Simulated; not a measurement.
**Run report: Hf$_{7}$O$_{16}$, single-point calculation (part 1 of 2)**

Hf$_{7}$O$_{16}$ (defect cell, 23 atoms in the cell), computed with DFT, PBE, plane waves, PAW, spin-polarised.

The structure derives from a Materials Project entry. Some settings of this run were made unusual or wrong on purpose. Figures and captions count atoms from 1; the log counts them from 0 in places.

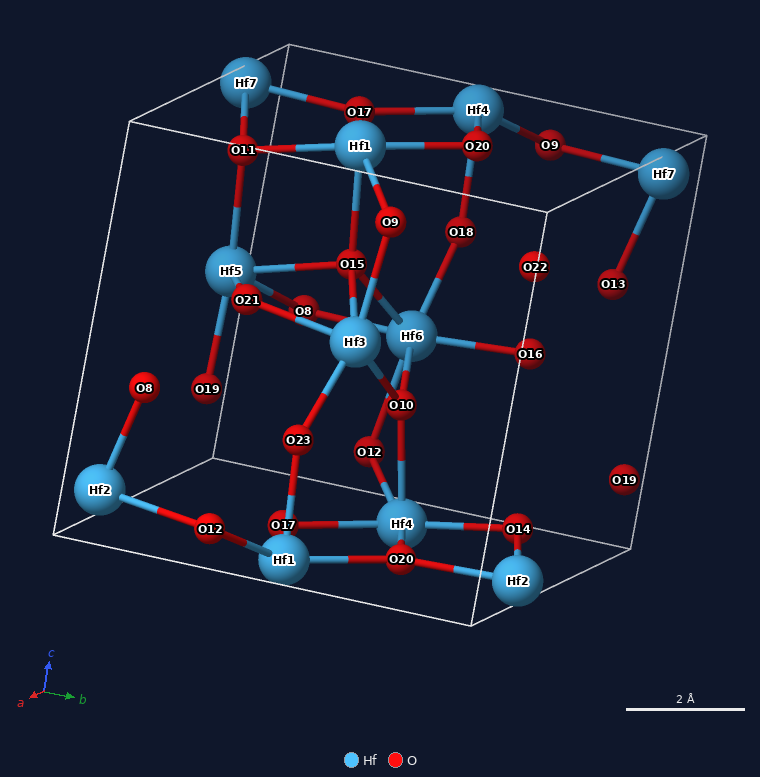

Fig. 1: The input geometry (ball-and-stick view of the cell of the calculation, seen slightly off an axis; atoms are numbered from 1 in the order of the input).

Input:
```yaml
crystal:
  lattice:
    - [4.2677684493, 0.0, 5.2713767281]
    - [-5.1608917111, 5.2122247887, 0.0053656089]
    - [-5.1608917111, -5.2122247887, 0.0053656089]
  atoms:
    - { symbol: Hf, position: [0.7150399804, 0.4463403867, 0.9856752118] }
    - { symbol: Hf, position: [0.7854043764, 0.0163418538, 0.0729018606] }
    - { symbol: Hf, position: [0.7988229776, 0.5462090811, 0.5495730526] }
    - { symbol: Hf, position: [0.2938587971, 0.561428085, 0.0189372192] }
    - { symbol: Hf, position: [0.2904623774, 0.0597149656, 0.5184212786] }
    - { symbol: Hf, position: [0.2106988973, 0.4770126274, 0.4389334237] }
    - { symbol: Hf, position: [0.2124269923, 0.9879085539, 0.9439340805] }
    - { symbol: O, position: [1.0096049992, 0.1508658137, 0.3915776941], spin: 0.286 }
    - { symbol: O, position: [0.9809760522, 0.6376771426, 0.8931435901] }
    - { symbol: O, position: [0.4932414072, 0.5761830761, 0.3466094589], spin: 0.286 }
    - { symbol: O, position: [0.5296043762, 0.1161671281, 0.8679449691] }
    - { symbol: O, position: [0.0123530209, 0.3615649658, 0.0971982852] }
    - { symbol: O, position: [0.0490160961, 0.8634821058, 0.6188105836], spin: 0.286 }
    - { symbol: O, position: [0.4663377978, 0.8877603432, 0.1111405894], spin: 0.286 }
    - { symbol: O, position: [0.4919392164, 0.401614584, 0.6486864814] }
    - { symbol: O, position: [0.3259173463, 0.7949074142, 0.4873116392], spin: 0.286 }
    - { symbol: O, position: [0.3395683303, 0.3042355, 0.9672933453] }
    - { symbol: O, position: [0.1657569297, 0.5301487361, 0.6942107565] }
    - { symbol: O, position: [0.1617024481, 0.0106437401, 0.2000998271] }
    - { symbol: O, position: [0.663395254, 0.697969116, 0.0318925712] }
    - { symbol: O, position: [0.6579633289, 0.2311179097, 0.5564911617], spin: 0.286 }
    - { symbol: O, position: [0.8283257976, 0.9363453791, 0.8227523883], spin: 0.286 }
    - { symbol: O, position: [0.845745584, 0.4718916904, 0.3044686475] }
  host:
    lattice:
      - [5.1608917111, 0.0, -0.0053656089]
      - [0.0, 5.2122247887, 0.0]
      - [-0.8931232618, 0.0, 5.276742337]
    atoms:
      - { symbol: Hf, position: [0.2757330348, 0.4570661439, 0.7083664605] }
      - { symbol: Hf, position: [0.7242669652, 0.9570661439, 0.7916335395] }
      - { symbol: Hf, position: [0.7242669652, 0.5429338561, 0.2916335395] }
      - { symbol: Hf, position: [0.2757330348, 0.0429338561, 0.2083664605] }
      - { symbol: O, position: [0.4491796398, 0.7427846103, 0.9766585741] }
      - { symbol: O, position: [0.5508203602, 0.2427846103, 0.5233414259] }
      - { symbol: O, position: [0.5508203602, 0.2572153897, 0.0233414259] }
      - { symbol: O, position: [0.4491796398, 0.7572153897, 0.4766585741] }
      - { symbol: O, position: [0.0671299973, 0.3286669069, 0.3484001833] }
      - { symbol: O, position: [0.9328700027, 0.8286669069, 0.1515998167] }
      - { symbol: O, position: [0.9328700027, 0.6713330931, 0.6515998167] }
      - { symbol: O, position: [0.0671299973, 0.1713330931, 0.8484001833] }
basis:
  ecutwfc: 420
  xc_grid: 2
kpoints:
  mp_grid: { grid: [2, 3, 3], shift: [0.5, 0.5, 0.5] }
hamiltonian:
  xc: pbe
scf:
  occupations: { method: gaussian, width: 0.01 }
  max_iter: 100
output:
  forces: true
  eigenvalues: true
magnetization:
  spin_polarized: true
```

Hardware: 4 threads of Intel Xeon @ 2.50GHz (Skylake/Cascade Lake), 12 GiB of memory available, shared host.

Command:
```bash
dft run input.yaml --threads 4 --pin off --max-ram 10240MiB --backend cpu --events-out ev --progress --plain --runs-dir out
```

What the program printed:
```
Engine: dft, x86_64-unknown-linux-gnu
Pseudopotentials: kind: paw
Pseudopotential: Hf, paw, valence charge 26, recommended cutoff 420 eV (normal), Hf.paw
Pseudopotential: O, paw, valence charge 6, recommended cutoff 420 eV (normal), O.paw
Functional definition: PBE
  parameter kappa = 0.804
  parameter beta = 0.06672455060314922
  exchange = pbe_x(kappa = kappa, mu = beta*pi^2/3)
  correlation = pbe_c(beta = beta)
Crystal: 23 atoms, lattice volume = 283.836 Å³
Basis set: ecut = 420 eV, 5549 PW (Γ), exchange–correlation on 96×100×100 points (8 copies of the dense FFT grid, shifted against one another)
Bands: 169, of which v1, the nominal top of the filled ones, is band 139 counted from 1 (138 counted from 0)
Symmetry: 1 space group operations
Space group: P1 (ITA 1), of the structure as read, at distance tolerance 6.6e-5 Å
Magnetic group: BNS 1.1 (UNI 1), of the structure as read, at distance tolerance 6.6e-5 Å
k-points: 9 of 18 (time reversal used)
Non-local potential: Hf, projectors of the file, l = 0: 3, l = 1: 2, l = 2: 2, l = 3: 3
Non-local potential: O, projectors of the file, l = 0: 2, l = 1: 2, l = 2: 1
PAW form: soft (Blöchl's): semilocal exchange-correlation on the pseudo side does not see the compensation charge
PAW one-centre angular grid: Hf, 590 points (default); XC on 64 Gauss nodes
PAW one-centre angular grid: O, 110 points (default); XC on 64 Gauss nodes
Initial density: superposition of atomic densities (chi_scale 0.1, normalization cell, long waves kept (reshape's long-wave potential 0.16 eV rms))
Starting moments: Σ|m| = 2.002 μB on 7 of 23 sites
Initial wavefunctions: pseudopotential atomic-orbital guess
Functional: x = pbe(κ = 0.804, μ = 0.2195149727645171), c = pbe(β = 0.06672455060314922)
SCF iter   1: F=—  HF=-119163.004511 eV  |F-HF|=—  |Δ(HF+E_count)|=         —  Δρ=7.67e-2 (↑4.95e-2 ↓7.67e-2)  dr2=5.08e1  dr2_m=2.06e0  M=4.000 μB ∫|m|=4.133 μB  β_m=0.30  ethr=3.10e-3  ⟨swp⟩=6.0  Hψ=9439  notcnv=0  defer=280
Mixer restart at iter 1: flushing history
preconditioner: auto → Resta (q_TF=auto, 2.719 Å⁻¹)  ε∞=4.8  [insulator: Δε(μ)=0.112 eV  Ē_g=18.471 eV  σ=0.010 eV  W_gap=1.00  n_scr=96 (ndim 8)  ℏωp=35.8 eV  f_vac=0.055  D(μ)=0.00/eV (n_scr^D=0)  ε∞_Penn≈4.8]
spin=Collinear: Resta preconditioning applied to the charge; magnetization (m = ρ↑ − ρ↓) channel mixes plain (no charge-response kernel on spin).
SCF iter   2: F=—  HF=-119152.016490 eV  |F-HF|=—  |Δ(HF+E_count)|=    1.10e1  Δρ=4.57e-2 (↑2.96e-2 ↓4.57e-2)  dr2=1.62e1  dr2_m=1.35e0  M=4.000 μB ∫|m|=4.151 μB  β_m=0.46  ethr=3.10e-3  ⟨swp⟩=2.5  Hψ=5417  notcnv=0  defer=447
SCF iter   3: F=—  HF=-119152.769053 eV  |F-HF|=—  |Δ(HF+E_count)|=   7.53e-1  Δρ=2.08e-2 (↑1.58e-2 ↓2.08e-2)  dr2=3.12e0  dr2_m=2.25e-1  M=4.000 μB ∫|m|=4.203 μB  β_m=0.57  ethr=3.10e-3  ⟨swp⟩=2.8  Hψ=5859  notcnv=0  defer=442
SCF iter   4: F=—  HF=-119155.595896 eV  |F-HF|=—  |Δ(HF+E_count)|=    2.83e0  Δρ=1.04e-2 (↑9.32e-3 ↓1.04e-2)  dr2=9.31e-1  dr2_m=4.95e-2  M=4.000 μB ∫|m|=4.243 μB  β_m=0.62  ethr=1.12e-3  ⟨swp⟩=3.1  Hψ=5533  notcnv=0  defer=442
SCF iter   5: F=—  HF=-119156.009901 eV  |F-HF|=—  |Δ(HF+E_count)|=   4.14e-1  Δρ=1.67e-2 (↑4.89e-3 ↓1.67e-2)  dr2=1.41e0  dr2_m=1.49e-1  M=4.000 μB ∫|m|=4.285 μB  β_m=0.57  ethr=3.35e-4  ⟨swp⟩=2.5  Hψ=5344  notcnv=0  defer=442
SCF iter   6: F=—  HF=-119155.972047 eV  |F-HF|=—  |Δ(HF+E_count)|=   3.79e-2  Δρ=6.73e-3 (↑2.42e-3 ↓6.73e-3)  dr2=2.51e-1  dr2_m=2.29e-2  M=4.000 μB ∫|m|=4.303 μB  β_m=0.55  ethr=3.35e-4  ⟨swp⟩=2.2  Hψ=4630  notcnv=0  defer=439
SCF iter   7: F=—  HF=-119155.959434 eV  |F-HF|=—  |Δ(HF+E_count)|=         —  Δρ=1.70e-3 (↑1.31e-3 ↓1.70e-3)  dr2=1.93e-2  dr2_m=1.09e-3  M=4.000 μB ∫|m|=4.326 μB  β_m=0.55  ethr=9.04e-5  ⟨swp⟩=2.0  Hψ=4909  notcnv=0  defer=439
Mixer restart at iter 7: flushing history
SCF iter   8: F=—  HF=-119155.968815 eV  |F-HF|=—  |Δ(HF+E_count)|=   9.38e-3  Δρ=1.09e-3 (↑6.52e-4 ↓1.09e-3)  dr2=6.48e-3  dr2_m=7.03e-4  M=4.000 μB ∫|m|=4.329 μB  β_m=0.66  ethr=6.94e-6  ⟨swp⟩=2.0  Hψ=5156  notcnv=0  defer=439
SCF iter   9: F=—  HF=-119155.974056 eV  |F-HF|=—  |Δ(HF+E_count)|=   5.24e-3  Δρ=7.09e-4 (↑3.88e-4 ↓7.09e-4)  dr2=2.77e-3  dr2_m=3.51e-4  M=4.000 μB ∫|m|=4.332 μB  β_m=0.83  ethr=2.33e-6  ⟨swp⟩=2.0  Hψ=5006  notcnv=0  defer=439
SCF iter  10: F=—  HF=-119155.976149 eV  |F-HF|=—  |Δ(HF+E_count)|=   2.09e-3  Δρ=2.20e-4 (↑2.04e-4 ↓2.20e-4)  dr2=4.49e-4  dr2_m=1.67e-5  M=4.000 μB ∫|m|=4.333 μB  β_m=0.80  ethr=9.97e-7  ⟨swp⟩=2.0  Hψ=5056  notcnv=0  defer=439
SCF iter  11: F=—  HF=-119155.976278 eV  |F-HF|=—  |Δ(HF+E_count)|=   1.29e-4  Δρ=1.70e-4 (↑8.46e-5 ↓1.70e-4)  dr2=1.13e-4  dr2_m=2.13e-5  M=4.000 μB ∫|m|=4.334 μB  β_m=0.82  ethr=1.62e-7  ⟨swp⟩=2.0  Hψ=5067  notcnv=0  defer=439
SCF iter  12: F=—  HF=-119155.976370 eV  |F-HF|=—  |Δ(HF+E_count)|=   9.12e-5  Δρ=8.78e-5 (↑5.77e-5 ↓8.78e-5)  dr2=3.33e-5  dr2_m=8.27e-6  M=4.000 μB ∫|m|=4.334 μB  β_m=0.91  ethr=4.06e-8  ⟨swp⟩=2.0  Hψ=5017  notcnv=0  defer=439
SCF iter  13: F=—  HF=-119155.976290 eV  |F-HF|=—  |Δ(HF+E_count)|=   7.98e-5  Δρ=3.17e-5 (↑1.96e-5 ↓3.17e-5)  dr2=5.27e-6  dr2_m=7.15e-7  M=4.000 μB ∫|m|=4.334 μB  β_m=0.93  ethr=1.20e-8  ⟨swp⟩=2.0  Hψ=4938  notcnv=0  defer=439
SCF iter  14: F=—  HF=-119155.976293 eV  |F-HF|=—  |Δ(HF+E_count)|=   3.77e-6  Δρ=9.59e-6 (↑7.63e-6 ↓9.59e-6)  dr2=5.75e-7  dr2_m=5.77e-8  M=4.000 μB ∫|m|=4.334 μB  β_m=0.87  ethr=1.90e-9  ⟨swp⟩=2.0  Hψ=5042  notcnv=0  defer=439
SCF iter  15: F=—  HF=-119155.976294 eV  |F-HF|=—  |Δ(HF+E_count)|=   2.46e-7  Δρ=3.97e-6 (↑3.65e-6 ↓3.97e-6)  dr2=1.10e-7  dr2_m=7.03e-9  M=4.000 μB ∫|m|=4.334 μB  β_m=0.81  ethr=2.07e-10  ⟨swp⟩=2.0  Hψ=5510  notcnv=0  defer=439
SCF iter  16: F=—  HF=-119155.976294 eV  |F-HF|=—  |Δ(HF+E_count)|=   3.30e-8  Δρ=1.96e-6 (↑1.44e-6 ↓1.96e-6)  dr2=2.64e-8  dr2_m=1.75e-9  M=4.000 μB ∫|m|=4.334 μB  β_m=0.77  ethr=3.96e-11  ⟨swp⟩=2.0  Hψ=5510  notcnv=0  defer=439
SCF iter  17: F=-119155.976294 eV  HF=-119155.976294 eV  |F-HF|=8.15e-10  |Δ(HF+E_count)|=   1.40e-8  Δρ=1.11e-6 (↑6.62e-7 ↓1.11e-6)  dr2=7.52e-9  dr2_m=6.80e-10  M=4.000 μB ∫|m|=4.334 μB  ethr=9.50e-12  ⟨swp⟩=9.9  Hψ=13823  notcnv=0
SCF 1 converged in 17 iterations: F = -119155.976294 eV  dr2 = 7.52e-9
  greatest PAW one-centre occupation: 0.999 electrons in one spin orbital (limit 2), on the Hf atom at site 0 (counted from 0), in its partial waves of l = 0
```

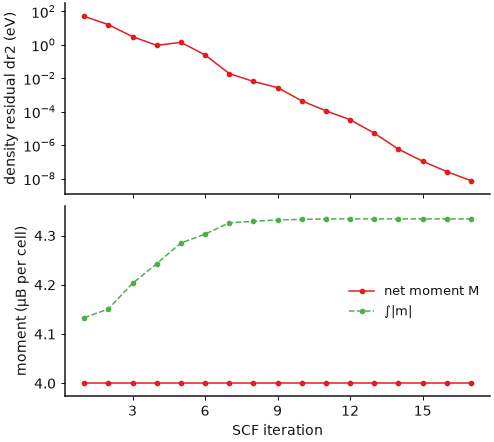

Fig. 2: Convergence of the self-consistent field: density residual dr2 and magnetic moment against the SCF iteration. The residual falls almost steadily, with no more than small rises. The net moment stays at 4.0 μB per cell.

```
SCF converged after 17 iterations
Magnetization: 4.0000 μB (141.0000 up, 137.0000 down)
Absolute magnetization: 4.3504 μB (∫|ρ↑−ρ↓|, with the PAW one-centre terms)
Spin contamination: 0.0188 ħ² per cell (⟨S²⟩ above its minimum at these occupations)
Per-site moments (μB) at R_I (Å): [(-0.002173639514252783, 0.855389441783387), (-0.007215373845325419, 0.848783255200308), (-0.004774163493297558, 0.849499983600605), (-0.0026893310569034083, 0.8600883388748489), (-0.009422894612473084, 0.8499998199314887), (-0.008595194161153346, 0.8554462035869078), (-0.006036221872314331, 0.8502549484313016), (0.08797239648392247, 0.848783255200308), (0.037357653953904654, 0.8795546418655092), (0.09662922256823739, 0.849499983600605), (0.03932199578499443, 0.8747811543141243), (0.02438723166096816, 0.8880459156770861), (0.12409700312986248, 0.8529404655918809), (0.046571452759065476, 0.8532169567559513), (0.22844279123909814, 0.8910326562713152), (0.6814150259593055, 0.8554462035869078), (0.1262769882929203, 0.8502549484313016), (0.29386737372291, 0.8599675584105453), (0.22186642924574973, 0.8499998199314887), (0.20314743511750036, 0.8539596032056479), (0.6892019990593898, 0.8602848993197123), (0.7373586189319188, 0.8650518489885913), (0.11989437442679858, 0.8524545454732254)]
Free energy (F): -119155.976294 eV
Harris-Foulkes:  -119155.976294 eV  (|F-HF|=8.15e-10)
Internal energy: -119155.975449 eV  (E = F + TS)
E sigma→0 (E₀):  -119155.975871 eV
Entropy (-TS):   -0.000845 eV (-0.037 meV/atom)
Fermi energy:    11.497471 eV
--- Per-component energies (eV) ---
  E_band       = -592.543858
  E_kinetic    = 5736.959033
  E_local      = -49249.845547  (includes V_loc(G=0)·N_el)
  E_nonlocal   = -7928.438747
  E_hartree    = 22403.171874
  E_xc         = -3274.467433
  E_vxc        = -3361.200346  (∫ρ·V_xc dr)
  E_paw        = -51018.485382  (= ΣΔE_a)
  E_vpaw       = 9403.596314  (= ΣTr[D̂ρ^β])
  E_aug_tail   = 0.039180  (compensation charges beyond the density's cutoff)
  E_ewald      = -35824.908427
  E_smearing   = -0.000845  (= −TS)
  E_closure    = 0.000000  (closes the sum)
  Σ components = -119155.976294   (vs F -119155.976294, Δ=0.00e0)
```

The run behind this (23 atoms in its input) needed 75 s on 4 threads of Intel Xeon Platinum 8259CL (Skylake/Cascade Lake). The machine was shared, so the time is rough. The program was a development build.
